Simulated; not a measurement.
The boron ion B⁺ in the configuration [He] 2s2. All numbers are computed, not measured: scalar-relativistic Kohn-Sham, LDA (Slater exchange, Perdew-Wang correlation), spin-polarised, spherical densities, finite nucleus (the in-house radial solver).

```
Z 5
configuration [He] 2s2
relativity scalar-relativistic
functional lda,pw
spin polarised
nucleus finite rms 2.406 fm
c 137.035999084
```

Launched within a batch that task.json describes:
```bash
python run_ks.py task.json out
```

Wanted: the reduced density gradient s and the kinetic indicator α = (τ − τW)/τunif, the ingredients of GGAs and meta-GGAs.

s starts near 0.41 at the inner end, has a maximum between the shells at r = 0.59 bohr (1.83), and grows in the tail, to 11.7 at 4.7 bohr (off the top of the plot). α peaks at r = 0.73 bohr (5.8), where shells overlap, and is small where one s orbital dominates.

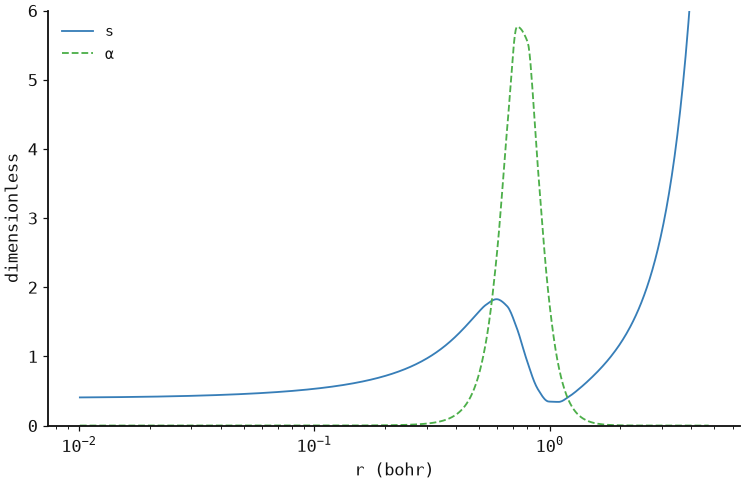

The run behind this needed 0.05 s (wall time) on one thread (processor not recorded).
